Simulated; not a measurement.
# BaAlGeH: a line through an energy map

One line of a two-coordinate grid on BaAlGeH (P3m1, No. 156; 4 atoms in the cell): volume per atom is varied, at c/a of the conventional cell = 1.129.

Method: DFT PBE, scalar-relativistic, plane waves, PAW.

## (1) The starting structure

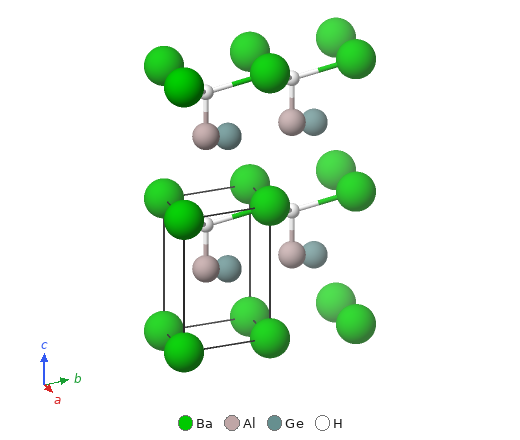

The starting structure, seen slightly off an axis (barium green, aluminium light grey, germanium teal, hydrogen white). 1×2×2 cells are drawn. Atoms on the faces are drawn again on the opposite ones.

As a file:

```xyz
4
Lattice="4.3714 0.0000 0.0000 -2.1857 3.7858 0.0000 0.0000 0.0000 5.2416" Properties=species:S:1:pos:R:3 pbc="T T T"
Ba    0.0000    0.0000    0.0006
Al    2.1857    1.2619    2.8354
Ge    0.0000    2.5238    2.3641
H     2.1857    1.2619    4.5748
```

This cell was relaxed beforehand with the same method: volume 21.69 Å³/atom, gap on the mesh 0.79 eV.

## (2) Plan of the line

The energy is mapped over volume and the cell's shape.

The axes are (1) volume per atom: 7 values from 19.08 to 24.29 Å³; (2) c/a of the conventional cell: 7 values from 1.000 to 1.438.

Nothing else is relaxed (fractional coordinates fixed). Energies count from the relaxed crystal. Points are written as (first, second).

## (3) Point (19.08 Å³, 1.129)

input.yaml reads:

```yaml
crystal:
  lattice:
    - [4.2746353019, 0.0, 0.0]
    - [-2.137317651, 3.7019427633, 0.0]
    - [0.0, 0.0, 4.8239259381]
  atoms:
    - { symbol: Ba, position: [0.0, 0.0, 0.0001200456] }
    - { symbol: Al, position: [0.6666666667, 0.3333333333, 0.5409453615] }
    - { symbol: Ge, position: [0.3333333333, 0.6666666667, 0.4510347848] }
    - { symbol: H, position: [0.6666666667, 0.3333333333, 0.8727998081] }
basis:
  ecutwfc: 520.0
kpoints:
  mp_grid: { grid: [9, 9, 6] }
hamiltonian:
  xc: pbe
scf:
  occupations: { method: gaussian, width: 0.05 }
output:
  forces: true
  stress: true
  eigenvalues: true
```

On the command line:

```console
$ dft run input.yaml --threads 1 --pin off --max-ram 2048MiB --backend cpu --events-out ev --progress --plain --runs-dir out
```

What it wrote (excerpt; [...] marks lines left out):

```text
Warning: RAYON_NUM_THREADS=1 ignored (pool sized by the plan → 1); use --threads N
[...]
Pseudopotentials: kind: paw
Pseudopotential: Ba, paw, valence charge 10, recommended cutoff 420 eV (normal), Ba.paw
Pseudopotential: Al, paw, valence charge 3, recommended cutoff 420 eV (normal), Al.paw
Pseudopotential: Ge, paw, valence charge 14, recommended cutoff 420 eV (normal), Ge.paw
Pseudopotential: H, paw, valence charge 1, recommended cutoff 420 eV (normal), H.paw
Functional definition: PBE
[...]
Crystal: 4 atoms, lattice volume = 76.336 Å³
Basis set: ecut = 520 eV, 2015 PW (Γ), exchange–correlation on 64×64×72 points (8 copies of the dense FFT grid, shifted against one another)
Bands: 18, of which v1, the nominal top of the filled ones, is band 14 counted from 1 (13 counted from 0)
Symmetry: 6 space group operations
Space group: P3m1 (ITA 156), of the structure as read, at distance tolerance 4.2e-5 Å
k-points: 62 of 486 (time reversal used)
[...]
SCF iter   1: F=—  HF=-10799.774730 eV  |F-HF|=—  |Δ(HF+E_count)|=         —  Δρ=1.64e-3  dr2=1.96e-3  ethr=1.77e-3  ⟨swp⟩=7.6  Hψ=6755  notcnv=0
[...]
SCF iter   6: F=-10799.773586 eV  HF=-10799.773586 eV  |F-HF|=7.96e-9  |Δ(HF+E_count)|=   3.31e-7  Δρ=6.90e-6  dr2=4.74e-8  ethr=3.57e-10  ⟨swp⟩=4.1  Hψ=6431  notcnv=0
[...]
SCF converged after 6 iterations
Free energy (F): -10799.773586 eV
[...]
E sigma→0 (E₀):  -10799.773586 eV
Fermi energy:    9.200560 eV
[...]
--- Forces (eV/Å), atoms counted from 1 ---
  atom   1  Ba    -0.00000000    -0.00000000    -0.03804642
  atom   2  Al     0.00000000     0.00000000    -0.93541893
  atom   3  Ge    -0.00000000    -0.00000000     0.03600975
  atom   4  H      0.00000000    -0.00000000     0.93746375
[...]
--- Stress (GPa, compression-positive) ---
        6.500715       0.000000      -0.000000
       -0.000000       6.500715      -0.000000
       -0.000000      -0.000000      10.400667
  P = ⅓ Tr σ = 7.8007 GPa (78.007 kbar)
--- Band table (eV; the first three rows and the last of 62) ---
  k-point 0: bands = ["-18.0454", "-14.4495", "-14.4495", "-14.3987", "-14.3987", "-14.3925", "-3.5515", "-3.0949", "-3.0949", "-0.7080", "4.4103", "8.1510", "8.1510", "8.3191", "10.0645", "12.1823", "12.1823", "13.4513"]
[...]
```

It took 11 s on 1 thread of Arm Neoverse V2, shared host; peak memory 0.39 GiB.

Energy on the map's scale: 65 meV/atom.

## (4) Point (19.95 Å³, 1.129)

input.yaml, as its differences from that of step 3:

```diff
@@ -2,5 +2,5 @@
   lattice:
-    - [4.2746353019, 0.0, 0.0]
-    - [-2.137317651, 3.7019427633, 0.0]
-    - [0.0, 0.0, 4.8239259381]
+    - [4.338412289, 0.0, 0.0]
+    - [-2.1692061445, 3.7571752544, 0.0]
+    - [0.0, 0.0, 4.8958982681]
   atoms:
```

On the command line:

```console
$ dft run input.yaml --threads 1 --pin off --max-ram 2048MiB --backend cpu --events-out ev --progress --plain --runs-dir out
```

What it wrote (excerpt; [...] marks lines left out):

```text
[...]
SCF converged after 6 iterations
Free energy (F): -10799.904970 eV
[...]
E sigma→0 (E₀):  -10799.904970 eV
Fermi energy:    8.698120 eV
[...]
--- Forces (eV/Å), atoms counted from 1 ---
  atom   1  Ba    -0.00000000    -0.00000000    -0.01538456
  atom   2  Al    -0.00000000     0.00000000    -0.73712922
  atom   3  Ge     0.00000000    -0.00000000     0.01947171
  atom   4  H      0.00000000    -0.00000000     0.73300120
[...]
--- Stress (GPa, compression-positive) ---
        3.067483      -0.000000       0.000000
        0.000000       3.067483       0.000000
       -0.000000      -0.000000       7.245140
  P = ⅓ Tr σ = 4.4600 GPa (44.600 kbar)
--- Band table (eV; the first three rows and the last of 62) ---
  k-point 0: bands = ["-18.6453", "-14.9565", "-14.9565", "-14.9070", "-14.9070", "-14.8996", "-4.1032", "-3.7067", "-3.7067", "-1.0338", "3.9481", "7.6965", "7.6965", "7.8250", "9.4450", "11.6157", "11.6157", "12.8579"]
[...]
```

Run time: 12 s. Hardware: 1 thread of Arm Neoverse V2, shared host; peak memory 0.4 GiB.

Energy on the map's scale: 32 meV/atom.

## (5) The run at (20.82 Å³, 1.129)

input.yaml, as its differences from that of step 4:

```diff
@@ -2,5 +2,5 @@
   lattice:
-    - [4.338412289, 0.0, 0.0]
-    - [-2.1692061445, 3.7571752544, 0.0]
-    - [0.0, 0.0, 4.8958982681]
+    - [4.4003673484, 0.0, 0.0]
+    - [-2.2001836742, 3.8108299097, 0.0]
+    - [0.0, 0.0, 4.9658145527]
   atoms:
```

On the command line:

```console
$ dft run input.yaml --threads 1 --pin off --max-ram 2048MiB --backend cpu --events-out ev --progress --plain --runs-dir out
```

What it wrote (excerpt; [...] marks lines left out):

```text
[...]
SCF converged after 7 iterations
Free energy (F): -10799.971352 eV
[...]
E sigma→0 (E₀):  -10799.971352 eV
Fermi energy:    8.231474 eV
[...]
--- Forces (eV/Å), atoms counted from 1 ---
  atom   1  Ba     0.00000000     0.00000000     0.00241500
  atom   2  Al    -0.00000000    -0.00000000    -0.55851766
  atom   3  Ge     0.00000000     0.00000000     0.00360864
  atom   4  H      0.00000000     0.00000000     0.55248147
[...]
--- Stress (GPa, compression-positive) ---
        0.315907      -0.000000      -0.000000
       -0.000000       0.315907      -0.000000
       -0.000000      -0.000000       4.679572
  P = ⅓ Tr σ = 1.7705 GPa (17.705 kbar)
--- Band table (eV; the first three rows and the last of 62) ---
  k-point 0: bands = ["-19.2068", "-15.4275", "-15.4275", "-15.3788", "-15.3788", "-15.3703", "-4.6224", "-4.2763", "-4.2763", "-1.3288", "3.5231", "7.2791", "7.2791", "7.3745", "8.8652", "11.0936", "11.0936", "12.3080"]
[...]
```

Run time: 12 s. Hardware: 1 thread of Arm Neoverse V2, shared host; peak memory 0.41 GiB.

On the map this point reads 16 meV/atom.

## (6) Point (21.69 Å³, 1.129)

input.yaml, as its differences from that of step 5:

```diff
@@ -2,5 +2,5 @@
   lattice:
-    - [4.4003673484, 0.0, 0.0]
-    - [-2.2001836742, 3.8108299097, 0.0]
-    - [0.0, 0.0, 4.9658145527]
+    - [4.4606857883, 0.0, 0.0]
+    - [-2.2303428942, 3.8630672109, 0.0]
+    - [0.0, 0.0, 5.0338839121]
   atoms:
```

On the command line:

```console
$ dft run input.yaml --threads 1 --pin off --max-ram 2048MiB --backend cpu --events-out ev --progress --plain --runs-dir out
```

What it wrote (excerpt; [...] marks lines left out):

```text
Warning: RAYON_NUM_THREADS=1 ignored (pool sized by the plan → 1); use --threads N
[...]
[... 6 set-up lines as earlier in the session ...]
[...]
Crystal: 4 atoms, lattice volume = 86.744 Å³
Basis set: ecut = 520 eV, 2341 PW (Γ), exchange–correlation on 72×72×80 points (8 copies of the dense FFT grid, shifted against one another)
Bands: 18, of which v1, the nominal top of the filled ones, is band 14 counted from 1 (13 counted from 0)
[... 1 set-up line as earlier in the session ...]
Space group: P3m1 (ITA 156), of the structure as read, at distance tolerance 4.4e-5 Å
[...]
SCF iter   7: F=-10799.985373 eV  HF=-10799.985373 eV  |F-HF|=7.06e-9  |Δ(HF+E_count)|=   3.38e-8  Δρ=2.92e-6  dr2=9.86e-9  ethr=3.57e-10  ⟨swp⟩=4.5  Hψ=4159  notcnv=0
[...]
SCF converged after 7 iterations
Free energy (F): -10799.985373 eV
[...]
E sigma→0 (E₀):  -10799.985373 eV
Fermi energy:    7.794904 eV
[...]
--- Forces (eV/Å), atoms counted from 1 ---
  atom   1  Ba     0.00000000    -0.00000000     0.01600588
  atom   2  Al     0.00000000     0.00000000    -0.39744891
  atom   3  Ge    -0.00000000    -0.00000000    -0.01154968
  atom   4  H      0.00000000    -0.00000000     0.39297970
[...]
--- Stress (GPa, compression-positive) ---
       -1.889608      -0.000000       0.000000
       -0.000000      -1.889608      -0.000000
        0.000000      -0.000000       2.585053
  P = ⅓ Tr σ = -0.3981 GPa (-3.981 kbar)
--- Band table (eV; the first three rows and the last of 62) ---
  k-point 0: bands = ["-19.7341", "-15.8662", "-15.8662", "-15.8180", "-15.8180", "-15.8083", "-5.1124", "-4.8088", "-4.8088", "-1.5976", "3.1308", "6.8942", "6.8942", "6.9613", "8.3214", "10.6105", "10.6105", "11.7962"]
[...]
```

It took 13 s on 1 thread of Arm Neoverse V2, shared host; peak memory 0.41 GiB.

That is 12 meV/atom from the zero.

## (7) Point (22.55 Å³, 1.129)

input.yaml, as its differences from that of step 6:

```diff
@@ -2,5 +2,5 @@
   lattice:
-    - [4.4606857883, 0.0, 0.0]
-    - [-2.2303428942, 3.8630672109, 0.0]
-    - [0.0, 0.0, 5.0338839121]
+    - [4.5193645226, 0.0, 0.0]
+    - [-2.2596822613, 3.9138844855, 0.0]
+    - [0.0, 0.0, 5.1001028638]
   atoms:
```

On the command line:

```console
$ dft run input.yaml --threads 1 --pin off --max-ram 2048MiB --backend cpu --events-out ev --progress --plain --runs-dir out
```

What it wrote (excerpt; [...] marks lines left out):

```text
[...]
SCF converged after 7 iterations
Free energy (F): -10799.957195 eV
[...]
E sigma→0 (E₀):  -10799.957195 eV
Fermi energy:    7.388988 eV
[...]
--- Forces (eV/Å), atoms counted from 1 ---
  atom   1  Ba     0.00000000     0.00000000     0.02603586
  atom   2  Al     0.00000000    -0.00000000    -0.25247695
  atom   3  Ge    -0.00000000     0.00000000    -0.02601318
  atom   4  H     -0.00000000     0.00000000     0.25244930
[...]
--- Stress (GPa, compression-positive) ---
       -3.650149      -0.000000       0.000000
       -0.000000      -3.650149      -0.000000
        0.000000      -0.000000       0.874953
  P = ⅓ Tr σ = -2.1418 GPa (-21.418 kbar)
--- Band table (eV; the first three rows and the last of 62) ---
  k-point 0: bands = ["-20.2295", "-16.2754", "-16.2754", "-16.2272", "-16.2272", "-16.2166", "-5.5749", "-5.3071", "-5.3071", "-1.8435", "2.7684", "6.5387", "6.5387", "6.5813", "7.8118", "10.1630", "10.1630", "11.2701"]
[...]
```

Run time: 14 s. Hardware: 1 thread of Arm Neoverse V2, shared host; peak memory 0.42 GiB.

On the map this point reads 19 meV/atom.

## (8) Point (23.42 Å³, 1.129)

input.yaml, as its differences from that of step 7:

```diff
@@ -2,5 +2,5 @@
   lattice:
-    - [4.5193645226, 0.0, 0.0]
-    - [-2.2596822613, 3.9138844855, 0.0]
-    - [0.0, 0.0, 5.1001028638]
+    - [4.5766153206, 0.0, 0.0]
+    - [-2.2883076603, 3.963465131, 0.0]
+    - [0.0, 0.0, 5.1647103893]
   atoms:
```

On the command line:

```console
$ dft run input.yaml --threads 1 --pin off --max-ram 2048MiB --backend cpu --events-out ev --progress --plain --runs-dir out
```

What it wrote (excerpt; [...] marks lines left out):

```text
Warning: RAYON_NUM_THREADS=1 ignored (pool sized by the plan → 1); use --threads N
[...]
[... 6 set-up lines as earlier in the session ...]
[...]
Crystal: 4 atoms, lattice volume = 93.684 Å³
Basis set: ecut = 520 eV, 2557 PW (Γ), exchange–correlation on 72×72×80 points (8 copies of the dense FFT grid, shifted against one another)
Bands: 18, of which v1, the nominal top of the filled ones, is band 14 counted from 1 (13 counted from 0)
[... 1 set-up line as earlier in the session ...]
Space group: P3m1 (ITA 156), of the structure as read, at distance tolerance 4.5e-5 Å
[...]
SCF iter   7: F=-10799.895035 eV  HF=-10799.895035 eV  |F-HF|=2.14e-9  |Δ(HF+E_count)|=   6.18e-8  Δρ=2.21e-6  dr2=4.36e-9  ethr=3.57e-10  ⟨swp⟩=4.9  Hψ=5002  notcnv=0
[...]
SCF converged after 7 iterations
Free energy (F): -10799.895035 eV
[...]
E sigma→0 (E₀):  -10799.895035 eV
Fermi energy:    7.010488 eV
[...]
--- Forces (eV/Å), atoms counted from 1 ---
  atom   1  Ba     0.00000000     0.00000000     0.03303303
  atom   2  Al     0.00000000     0.00000000    -0.12175212
  atom   3  Ge     0.00000000    -0.00000000    -0.03996217
  atom   4  H      0.00000000    -0.00000000     0.12867874
[...]
--- Stress (GPa, compression-positive) ---
       -5.052718       0.000000      -0.000000
        0.000000      -5.052718       0.000000
       -0.000000      -0.000000      -0.525231
  P = ⅓ Tr σ = -3.5436 GPa (-35.436 kbar)
--- Band table (eV; the first three rows and the last of 62) ---
  k-point 0: bands = ["-20.6966", "-16.6586", "-16.6586", "-16.6101", "-16.6101", "-16.5986", "-6.0129", "-5.7755", "-5.7755", "-2.0698", "2.4320", "6.2090", "6.2090", "6.2294", "7.3334", "9.7464", "9.7464", "10.7672"]
[...]
```

Wall time 14 s (1 thread of Arm Neoverse V2, shared host); peak memory 0.42 GiB.

That is 35 meV/atom from the zero.

## (9) What came out

```
volume per atom (Å³)  step  energy (meV/atom)  slope (meV/atom per Å³)  pressure (GPa)  band gap on the k-mesh (eV)  largest force on an atom (eV/Å)
               19.08     3                 65                      −49             7.8                        0.717                             0.94
               19.95     4                 32                      −28             4.5                        0.711                             0.74
               20.82     5                 16                      −11             1.8                        0.710                             0.56
               21.69     6                 12                        2            −0.4                        0.715                             0.40
               22.55     7                 19                       13            −2.1                        0.726                             0.25
               23.42     8                 35                       22            −3.5                        0.653                             0.13
               24.29     –                 57                       29            −4.7                        0.526                             0.05
```

Energies count from the relaxed crystal. Rows without a step come from runs not printed here or follow by symmetry. Slopes come from the forces and the stress, not from differences of energies.

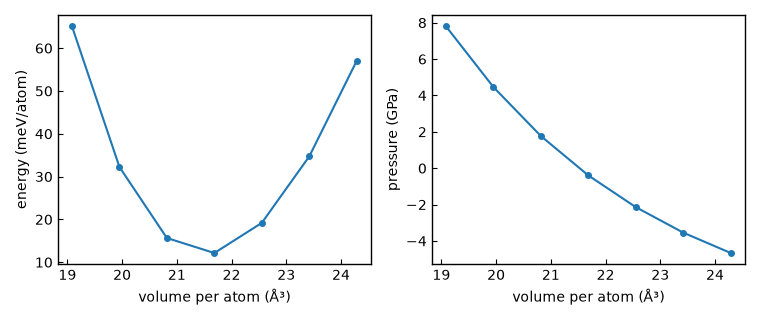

Energy and pressure along the line.

What this shows: The lowest point of the line is at 21.69 Å³, 12 meV/atom from the zero. A fit to energies and slopes at the lowest point and its two neighbours puts the minimum at 21.512 Å³, with a curvature of about 15 meV/atom per (Å³)². V·d²E/dV² there is about 50 GPa, a bulk modulus under this line's constraint. The highest point, at 19.08 Å³, lies 53 meV/atom above the lowest. This is one cut through a surface in two coordinates; the map's lowest point lies off it. A rigid map gives upper bounds: relaxing the other coordinates can only lower a point. These runs have no spin-orbit coupling; with Ba it would split and shift bands.
